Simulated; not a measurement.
# GdCoSi: density-of-states calculation (part 1 of 3)

GdCoSi (disordered cell, 18 atoms in the cell), computed with DFT PBEsol, scalar-relativistic, plane waves, PAW, spin-polarised.

The structure derives from a Materials Project entry. It belongs to a series of runs on one base structure; here: the glass on a finer mesh. Figures and captions count atoms from 1; the log counts them from 0 in places.

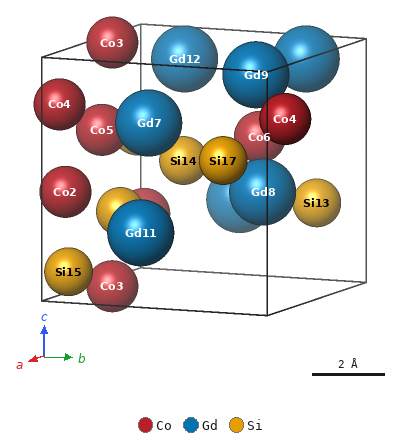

**Figure 1.** The input geometry (spheres-only view of the cell of the calculation, seen slightly off an axis; atoms are numbered from 1 in the order of the input). An atom can appear more than once, as a periodic image.

The input:
```yaml
crystal:
  lattice:
    - [6.889244014, 0.0, 0.0]
    - [0.0, 6.889244014, 0.0]
    - [0.0, 0.0, 6.889244014]
  atoms:
    - { symbol: Co, position: [0.2182291738, 0.1111323828, 0.2578606767], spin: 0.27 }
    - { symbol: Co, position: [0.852061525, 0.0399859802, 0.4303818182], spin: 0.14 }
    - { symbol: Co, position: [0.5443701244, 0.1127423847, 1.005343435] }
    - { symbol: Co, position: [0.8857856542, 0.0288072847, 0.7929585712] }
    - { symbol: Co, position: [0.5164617839, 0.0541951924, 0.6397593882], spin: 0.18 }
    - { symbol: Co, position: [0.1808409181, 0.6068292863, 0.5983872953] }
    - { symbol: Gd, position: [0.7357147679, 0.3579529808, 0.7161225852], spin: 7.59 }
    - { symbol: Gd, position: [0.4838542133, 0.752126613, 0.4219465197], spin: 7.57 }
    - { symbol: Gd, position: [0.5995611368, 0.7731841812, 0.9201217811], spin: 7.55 }
    - { symbol: Gd, position: [0.1549709727, 0.8011304415, 0.9261232213], spin: 7.62 }
    - { symbol: Gd, position: [-0.0222945383, 0.4288529879, 0.3026820317], spin: 7.66 }
    - { symbol: Gd, position: [0.2284867118, 0.2944633592, 0.905934197], spin: 7.62 }
    - { symbol: Si, position: [0.0807307007, 0.8154465145, 0.3262831958] }
    - { symbol: Si, position: [0.346053561, 0.3413512482, 0.5078696592] }
    - { symbol: Si, position: [0.8861263492, 0.0687371993, 0.1088340914] }
    - { symbol: Si, position: [0.1531646084, 0.0498201252, 0.5853441917] }
    - { symbol: Si, position: [0.8695944764, 0.7468571232, 0.6033627957] }
    - { symbol: Si, position: [0.571627585, 0.1604231639, 0.3189192407] }
basis:
  ecutwfc: 420
kpoints:
  mp_grid: { grid: [2, 2, 2] }
hamiltonian:
  xc: pbesol
scf:
  occupations: { method: gaussian, width: 0.05 }
  lower_state_search: "off"
  n_extra_bands: 126
output:
  forces: true
  stress: true
  eigenvalues: true
  populations: true
  dos: { projected: true, de: 0.05 }
  bader: true
  write_density: true
  write_potential: true
  elf: true
  volumetric_format: npy
magnetization:
  spin_polarized: true
checkpoint:
  read: start.run
  write: ck
  compress: false
  write_wavefunctions: false
  write_every: 100000
```

Machine: 8 threads of Arm Neoverse V2, 24 GiB of memory available, shared host.

Launched with:
```bash
dft run input.yaml --threads 8 --pin off --max-ram 14336MiB --backend cpu --events-out ev --progress --plain --runs-dir out
```

Log:
```
Warning: checkpoint.read: spin seed differs: saved b1b4c9c23980…, current da4760225a21…; the loaded state replaces the seed-built initial guess (but the starting_ns of a DFT+U solve that opens without the state's occupation matrices), so the run may converge into the producing seed's basin, or, where the symmetry group that follows from this deck's starting moments and starting_ns does not hold the saved magnetisation, lose that magnetisation at its first build. Where atoms have moved since the state was saved, this difference can also decide whether moments are moved with them. A self-consistent run of this deck without the state starts from its starting moments and, under a DFT+U term, its starting_ns
Gd: projections on atomic orbitals take those of the free atom [Kr 4d10] 4f7 5s2 5p6 5d1 6s2, of charge +0.00 (hamiltonian.pseudopotentials.projection_atoms); the dataset's partial waves leave at most 2.5e-4 of an orbital's norm unspanned inside its sphere
scf.n_extra_bands = 126 over 117 filled bands (N_el = 234.0): the run solves 243 bands
Engine: dft, aarch64-unknown-linux-gnu
Pseudopotentials: kind: paw
Pseudopotential: Co, paw, valence charge 17, recommended cutoff 420 eV (normal), Co.paw
Pseudopotential: Gd, paw, valence charge 18, recommended cutoff 420 eV (normal), Gd.paw
Pseudopotential: Si, paw, valence charge 4, recommended cutoff 420 eV (normal), Si.paw
Functional definition: PBEsol
  exchange = pbesol_x
  correlation = pbesol_c
Crystal: 18 atoms, lattice volume = 326.975 Å³
Basis set: ecut = 420 eV, 6403 PW (Γ), exchange–correlation on 96×96×96 points (8 copies of the dense FFT grid, shifted against one another)
Bands: 243, of which v1, the nominal top of the filled ones, is band 117 counted from 1 (116 counted from 0)
Symmetry: 1 space group operations
Space group: P1 (ITA 1), of the structure as read, at distance tolerance 6.9e-5 Å
Magnetic group: BNS 1.1 (UNI 1), of the structure as read, at distance tolerance 6.9e-5 Å
k-points: 8
Non-local potential: Co, projectors of the file, l = 0: 3, l = 1: 2, l = 2: 3, l = 3: 1
Non-local potential: Gd, projectors of the file, l = 0: 3, l = 1: 2, l = 2: 2, l = 3: 3
Non-local potential: Si, projectors of the file, l = 0: 2, l = 1: 2, l = 2: 2
PAW form: soft (Blöchl's): semilocal exchange-correlation on the pseudo side does not see the compensation charge
PAW frozen core: Co, regenerated for the run's functional, and the local potential with it (the file was generated under x = pbe(κ = 0.804, μ = 0.2195149727645171), c = pbe(β = 0.06672455060314922))
PAW frozen core: Gd, regenerated for the run's functional, and the local potential with it (the file was generated under x = pbe(κ = 0.804, μ = 0.2195149727645171), c = pbe(β = 0.06672455060314922))
PAW frozen core: Si, regenerated for the run's functional, and the local potential with it (the file was generated under x = pbe(κ = 0.804, μ = 0.2195149727645171), c = pbe(β = 0.06672455060314922))
PAW one-centre angular grid: Co, 590 points (default); XC on 64 Gauss nodes
PAW one-centre angular grid: Gd, 590 points (default); XC on 64 Gauss nodes
PAW one-centre angular grid: Si, 110 points (default); XC on 64 Gauss nodes
Initial density: read from a saved state, or passed on in memory by an earlier SCF of this step, an earlier step, the calling program or the single point that the run made first
Stability of the state it starts from, as read at its close in the collinear treatment: not read negative (Ritz values of 1 − χ₀K, real part plus size of imaginary part, from 1.1 to 1.1, by its mixing steps under no symmetry); its run was given moments
Starting moments: Σ|m| = 46.2 μB on 9 of 18 sites; this step starts from the density that it was given
Initial wavefunctions: pseudopotential atomic-orbital guess
Functional: x = pbesol(κ = 0.804, μ = 0.12345679012345678), c = pbesol(β = 0.046)
iter 1 solved again at ethr=7.74e-4 eV; its pass at ethr=3.10e-3 eV (dr2=1.81e0 eV) is discarded
SCF iter   1: F=—  HF=-89661.090325 eV  |F-HF|=—  |Δ(HF+E_count)|=         —  Δρ=1.29e-2 (↑1.29e-2 ↓1.06e-2)  dr2=1.84e0  dr2_m=4.66e-2  M=43.754 μB ∫|m|=44.314 μB  β_m=0.30  ethr=7.74e-4  ⟨swp⟩=4.6  Hψ=22693  notcnv=0
preconditioner: auto → Kerker (q_TF=auto, 2.580 Å⁻¹)  [metal: Δε(μ)=0.018 eV  Ē_g=15.006 eV  σ=0.050 eV  W_gap=0.20  n_scr=92 (ndim 8)  ℏωp=27.1 eV  f_vac=0.005  D(μ)=11.36/eV (n_scr^D=80)]
spin=Collinear: Kerker preconditioning applied to the charge; magnetization (m = ρ↑ − ρ↓) channel mixes plain (no charge-response kernel on spin).
SCF iter   2: F=—  HF=-89661.145020 eV  |F-HF|=—  |Δ(HF+E_count)|=   5.47e-2  Δρ=1.82e-2 (↑1.68e-2 ↓1.82e-2)  dr2=3.11e0  dr2_m=3.50e-2  M=43.740 μB ∫|m|=44.396 μB  β_m=0.19  ethr=7.74e-4  ⟨swp⟩=2.0  Hψ=5909  notcnv=0
SCF iter   3: F=—  HF=-89661.005731 eV  |F-HF|=—  |Δ(HF+E_count)|=   1.39e-1  Δρ=5.54e-3 (↑5.54e-3 ↓5.30e-3)  dr2=2.74e-1  dr2_m=3.09e-2  M=43.716 μB ∫|m|=44.326 μB  β_m=0.31  ethr=7.74e-4  ⟨swp⟩=2.0  Hψ=5362  notcnv=0  defer=704
SCF iter   4: F=—  HF=-89661.000206 eV  |F-HF|=—  |Δ(HF+E_count)|=   5.52e-3  Δρ=6.95e-3 (↑6.95e-3 ↓5.10e-3)  dr2=4.15e-1  dr2_m=1.84e-2  M=43.719 μB ∫|m|=44.326 μB  β_m=0.18  ethr=1.17e-4  ⟨swp⟩=2.1  Hψ=4219  notcnv=0  defer=1106
SCF iter   5: F=—  HF=-89660.980554 eV  |F-HF|=—  |Δ(HF+E_count)|=   1.97e-2  Δρ=2.81e-3 (↑2.81e-3 ↓2.65e-3)  dr2=7.44e-2  dr2_m=1.16e-2  M=43.671 μB ∫|m|=44.288 μB  β_m=0.28  ethr=1.17e-4  ⟨swp⟩=2.0  Hψ=3459  notcnv=0  defer=1162
SCF iter   6: F=—  HF=-89660.983162 eV  |F-HF|=—  |Δ(HF+E_count)|=   2.61e-3  Δρ=3.85e-3 (↑2.79e-3 ↓3.85e-3)  dr2=1.02e-1  dr2_m=7.06e-3  M=43.625 μB ∫|m|=44.256 μB  β_m=0.26  ethr=3.18e-5  ⟨swp⟩=2.0  Hψ=3414  notcnv=0  defer=1162
SCF iter   7: F=—  HF=-89660.980146 eV  |F-HF|=—  |Δ(HF+E_count)|=   3.02e-3  Δρ=2.08e-3 (↑1.61e-3 ↓2.08e-3)  dr2=2.31e-2  dr2_m=4.68e-3  M=43.576 μB ∫|m|=44.227 μB  β_m=0.32  ethr=3.18e-5  ⟨swp⟩=2.0  Hψ=3096  notcnv=0  defer=1162
SCF iter   8: F=—  HF=-89660.981584 eV  |F-HF|=—  |Δ(HF+E_count)|=   1.44e-3  Δρ=2.20e-3 (↑1.97e-3 ↓2.20e-3)  dr2=4.05e-2  dr2_m=2.96e-3  M=43.527 μB ∫|m|=44.194 μB  β_m=0.28  ethr=9.87e-6  ⟨swp⟩=1.9  Hψ=3130  notcnv=0  defer=1162
SCF iter   9: F=—  HF=-89660.980603 eV  |F-HF|=—  |Δ(HF+E_count)|=   9.80e-4  Δρ=1.09e-3 (↑1.09e-3 ↓9.69e-4)  dr2=3.63e-3  dr2_m=1.90e-3  M=43.512 μB ∫|m|=44.191 μB  β_m=0.55  ethr=9.87e-6  ⟨swp⟩=1.9  Hψ=3025  notcnv=0  defer=1162
SCF iter  10: F=—  HF=-89660.981743 eV  |F-HF|=—  |Δ(HF+E_count)|=   1.14e-3  Δρ=1.59e-3 (↑1.59e-3 ↓1.22e-3)  dr2=2.06e-2  dr2_m=6.25e-4  M=43.469 μB ∫|m|=44.170 μB  β_m=0.45  ethr=1.55e-6  ⟨swp⟩=2.1  Hψ=4393  notcnv=0  defer=1162  recentre
SCF iter  11: F=—  HF=-89660.981664 eV  |F-HF|=—  |Δ(HF+E_count)|=   7.94e-5  Δρ=1.79e-3 (↑1.58e-3 ↓1.79e-3)  dr2=2.88e-2  dr2_m=1.35e-3  M=43.488 μB ∫|m|=44.187 μB  β_m=0.19  ethr=1.55e-6  ⟨swp⟩=2.0  Hψ=4657  notcnv=0  defer=1162
SCF iter  12: F=—  HF=-89660.980872 eV  |F-HF|=—  |Δ(HF+E_count)|=   7.92e-4  Δρ=4.53e-4 (↑4.53e-4 ↓4.10e-4)  dr2=1.57e-4  dr2_m=5.22e-4  M=43.462 μB ∫|m|=44.177 μB  β_m=0.42  ethr=1.55e-6  ⟨swp⟩=2.0  Hψ=3262  notcnv=0  defer=1162
SCF iter  13: F=—  HF=-89660.981071 eV  |F-HF|=—  |Δ(HF+E_count)|=   1.99e-4  Δρ=3.55e-4 (↑3.55e-4 ↓3.43e-4)  dr2=8.36e-4  dr2_m=1.71e-4  M=43.431 μB ∫|m|=44.177 μB  β_m=0.42  ethr=6.72e-8  ⟨swp⟩=2.0  Hψ=4082  notcnv=0  defer=1162
SCF iter  14: F=—  HF=-89660.981211 eV  |F-HF|=—  |Δ(HF+E_count)|=   1.40e-4  Δρ=5.21e-4 (↑5.21e-4 ↓5.10e-4)  dr2=2.81e-3  dr2_m=7.39e-5  M=43.410 μB ∫|m|=44.175 μB  β_m=0.34  ethr=6.72e-8  ⟨swp⟩=2.0  Hψ=4201  notcnv=0  defer=1162  recentre
SCF iter  15: F=—  HF=-89660.981121 eV  |F-HF|=—  |Δ(HF+E_count)|=   9.05e-5  Δρ=2.50e-4 (↑2.50e-4 ↓2.29e-4)  dr2=6.01e-4  dr2_m=4.73e-5  M=43.406 μB ∫|m|=44.180 μB  β_m=0.38  ethr=6.72e-8  ⟨swp⟩=2.0  Hψ=4185  notcnv=0  defer=1162
SCF iter  16: F=—  HF=-89660.981132 eV  |F-HF|=—  |Δ(HF+E_count)|=   1.16e-5  Δρ=2.82e-4 (↑1.92e-4 ↓2.82e-4)  dr2=6.23e-4  dr2_m=3.19e-5  M=43.404 μB ∫|m|=44.180 μB  β_m=0.42  ethr=6.72e-8  ⟨swp⟩=2.0  Hψ=2900  notcnv=0  defer=1162
SCF iter  17: F=—  HF=-89660.981168 eV  |F-HF|=—  |Δ(HF+E_count)|=   3.57e-5  Δρ=3.27e-4 (↑3.27e-4 ↓2.57e-4)  dr2=9.83e-4  dr2_m=2.25e-5  M=43.401 μB ∫|m|=44.179 μB  β_m=0.33  ethr=6.72e-8  ⟨swp⟩=2.0  Hψ=3737  notcnv=0  defer=1162
SCF iter  18: F=—  HF=-89660.981139 eV  |F-HF|=—  |Δ(HF+E_count)|=   2.88e-5  Δρ=9.23e-5 (↑7.52e-5 ↓9.23e-5)  dr2=4.47e-5  dr2_m=1.05e-5  M=43.402 μB ∫|m|=44.178 μB  β_m=0.55  ethr=6.72e-8  ⟨swp⟩=2.0  Hψ=2949  notcnv=0  defer=1162
SCF iter  19: F=—  HF=-89660.981733 eV  |F-HF|=—  |Δ(HF+E_count)|=   5.94e-4  Δρ=2.27e-4 (↑2.27e-4 ↓1.65e-4)  dr2=4.55e-4  dr2_m=6.79e-6  M=43.401 μB ∫|m|=44.178 μB  β_m=0.55  ethr=1.91e-8  ⟨swp⟩=2.0  Hψ=4019  notcnv=0  defer=1556
SCF iter  20: F=—  HF=-89660.981721 eV  |F-HF|=—  |Δ(HF+E_count)|=   1.23e-5  Δρ=9.32e-5 (↑9.32e-5 ↓9.03e-5)  dr2=7.82e-5  dr2_m=5.04e-6  M=43.400 μB ∫|m|=44.178 μB  β_m=0.58  ethr=1.91e-8  ⟨swp⟩=2.0  Hψ=4156  notcnv=0  defer=1556
SCF iter  21: F=—  HF=-89660.981745 eV  |F-HF|=—  |Δ(HF+E_count)|=   2.40e-5  Δρ=2.60e-4 (↑2.60e-4 ↓2.27e-4)  dr2=6.92e-4  dr2_m=2.41e-6  M=43.399 μB ∫|m|=44.177 μB  β_m=0.38  ethr=1.91e-8  ⟨swp⟩=2.0  Hψ=4161  notcnv=0  defer=1556  recentre
SCF iter  22: F=—  HF=-89660.981722 eV  |F-HF|=—  |Δ(HF+E_count)|=   2.32e-5  Δρ=8.51e-5 (↑6.58e-5 ↓8.51e-5)  dr2=6.14e-5  dr2_m=1.88e-6  M=43.399 μB ∫|m|=44.178 μB  β_m=0.30  ethr=1.91e-8  ⟨swp⟩=2.0  Hψ=4141  notcnv=0  defer=1556
SCF iter  23: F=—  HF=-89660.981720 eV  |F-HF|=—  |Δ(HF+E_count)|=   1.77e-6  Δρ=4.36e-5 (↑4.36e-5 ↓2.28e-5)  dr2=1.30e-5  dr2_m=1.32e-6  M=43.398 μB ∫|m|=44.178 μB  β_m=0.43  ethr=1.91e-8  ⟨swp⟩=2.0  Hψ=2686  notcnv=0  defer=1556
SCF iter  24: F=—  HF=-89660.981721 eV  |F-HF|=—  |Δ(HF+E_count)|=   8.97e-7  Δρ=4.36e-5 (↑4.36e-5 ↓4.22e-5)  dr2=1.90e-5  dr2_m=6.66e-7  M=43.397 μB ∫|m|=44.178 μB  β_m=0.35  ethr=5.56e-9  ⟨swp⟩=1.9  Hψ=2856  notcnv=0  defer=1556
SCF iter  25: F=—  HF=-89660.981721 eV  |F-HF|=—  |Δ(HF+E_count)|=   2.89e-7  Δρ=3.41e-5 (↑3.39e-5 ↓3.41e-5)  dr2=1.16e-5  dr2_m=4.59e-7  M=43.397 μB ∫|m|=44.177 μB  β_m=0.28  ethr=5.56e-9  ⟨swp⟩=2.0  Hψ=2868  notcnv=0  defer=1556
SCF iter  26: F=—  HF=-89660.981721 eV  |F-HF|=—  |Δ(HF+E_count)|=   1.32e-7  Δρ=3.45e-5 (↑3.37e-5 ↓3.45e-5)  dr2=1.27e-5  dr2_m=3.48e-7  M=43.397 μB ∫|m|=44.177 μB  β_m=0.22  ethr=4.96e-9  ⟨swp⟩=2.0  Hψ=2794  notcnv=0  defer=1556
SCF iter  27: F=—  HF=-89660.981720 eV  |F-HF|=—  |Δ(HF+E_count)|=   2.70e-7  Δρ=1.96e-5 (↑1.96e-5 ↓1.30e-5)  dr2=2.95e-6  dr2_m=2.08e-7  M=43.397 μB ∫|m|=44.177 μB  β_m=0.23  ethr=4.96e-9  ⟨swp⟩=1.4  Hψ=2557  notcnv=0  defer=1556
SCF iter  28: F=—  HF=-89660.981720 eV  |F-HF|=—  |Δ(HF+E_count)|=   6.56e-8  Δρ=1.48e-5 (↑1.29e-5 ↓1.48e-5)  dr2=1.42e-6  dr2_m=2.20e-7  M=43.397 μB ∫|m|=44.177 μB  β_m=0.22  ethr=1.26e-9  ⟨swp⟩=2.0  Hψ=2719  notcnv=0  defer=1556
SCF iter  29: F=—  HF=-89660.981720 eV  |F-HF|=—  |Δ(HF+E_count)|=   4.25e-8  Δρ=1.21e-5 (↑1.21e-5 ↓1.07e-5)  dr2=1.28e-6  dr2_m=1.26e-7  M=43.397 μB ∫|m|=44.177 μB  β_m=0.22  ethr=6.08e-10  ⟨swp⟩=2.0  Hψ=2821  notcnv=0  defer=1556
SCF iter  30: F=—  HF=-89660.981720 eV  |F-HF|=—  |Δ(HF+E_count)|=   2.30e-8  Δρ=8.64e-6 (↑8.64e-6 ↓7.10e-6)  dr2=5.59e-7  dr2_m=7.91e-8  M=43.397 μB ∫|m|=44.177 μB  β_m=0.23  ethr=5.48e-10  ⟨swp⟩=2.0  Hψ=2601  notcnv=0  defer=1556
SCF iter  31: F=—  HF=-89660.981720 eV  |F-HF|=—  |Δ(HF+E_count)|=   2.57e-8  Δρ=7.90e-6 (↑6.05e-6 ↓7.90e-6)  dr2=4.18e-7  dr2_m=2.82e-8  M=43.397 μB ∫|m|=44.176 μB  β_m=0.37  ethr=2.39e-10  ⟨swp⟩=2.0  Hψ=3144  notcnv=0  defer=1556
SCF iter  32: F=—  HF=-89660.981720 eV  |F-HF|=—  |Δ(HF+E_count)|=   2.47e-8  Δρ=8.38e-6 (↑8.06e-6 ↓8.38e-6)  dr2=7.08e-7  dr2_m=2.53e-8  M=43.397 μB ∫|m|=44.176 μB  β_m=0.68  ethr=1.79e-10  ⟨swp⟩=1.4  Hψ=2338  notcnv=0  defer=1556
SCF iter  33: F=—  HF=-89660.981721 eV  |F-HF|=—  |Δ(HF+E_count)|=   3.24e-7  Δρ=2.71e-5 (↑2.70e-5 ↓2.71e-5)  dr2=8.53e-6  dr2_m=1.71e-8  M=43.397 μB ∫|m|=44.176 μB  β_m=0.40  ethr=1.79e-10  ⟨swp⟩=2.0  Hψ=4184  notcnv=0  defer=1556  recentre
SCF iter  34: F=—  HF=-89660.981720 eV  |F-HF|=—  |Δ(HF+E_count)|=   3.13e-7  Δρ=6.44e-6 (↑5.72e-6 ↓6.44e-6)  dr2=4.37e-7  dr2_m=2.66e-9  M=43.397 μB ∫|m|=44.176 μB  β_m=0.29  ethr=1.79e-10  ⟨swp⟩=2.0  Hψ=4185  notcnv=0  defer=1556
SCF iter  35: F=—  HF=-89660.981720 eV  |F-HF|=—  |Δ(HF+E_count)|=   1.26e-8  Δρ=4.65e-6 (↑4.65e-6 ↓3.89e-6)  dr2=2.01e-7  dr2_m=3.76e-9  M=43.397 μB ∫|m|=44.176 μB  β_m=0.21  ethr=1.79e-10  ⟨swp⟩=2.0  Hψ=2785  notcnv=0  defer=1556
SCF iter  36: F=-89660.981720 eV  HF=-89660.981720 eV  |F-HF|=7.50e-8  |Δ(HF+E_count)|=   6.88e-9  Δρ=3.10e-6 (↑3.10e-6 ↓2.51e-6)  dr2=8.76e-8  dr2_m=1.58e-9  M=43.397 μB ∫|m|=44.176 μB  ethr=4.27e-11  ⟨swp⟩=12.5  Hψ=27822  notcnv=0
SCF 1 converged in 36 iterations: F = -89660.981720 eV  dr2 = 8.76e-8
  greatest PAW one-centre occupation: 1.001 electrons in one spin orbital (limit 2), on the Co atom at site 2 (counted from 0), in its partial waves of l = 1
```

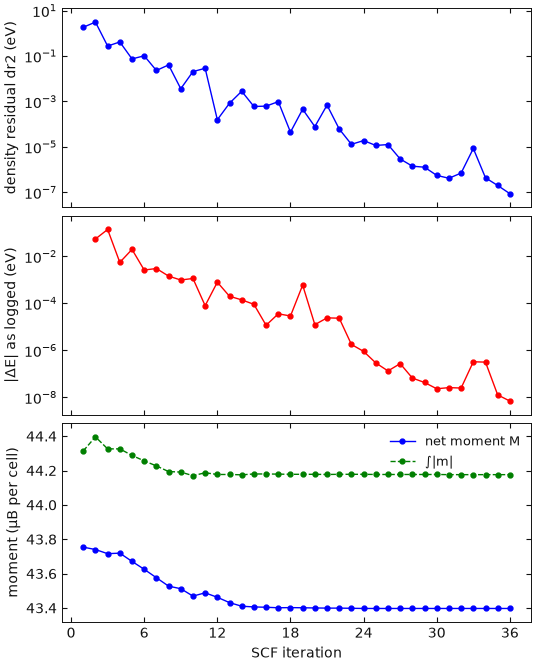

**Figure 2.** Convergence of the self-consistent field: density residual dr2, size of the energy change and magnetic moment against the SCF iteration. The residual falls unevenly and jumps up by a factor of two or more 6 times on the way down. The net moment goes from 43.8 to 43.4 μB per cell.

Timing: the PBEsol single point behind this (18 atoms in its input) took 53 s of wall time on 8 threads of Arm Neoverse V2. The machine was shared with other jobs. The program was a development build.
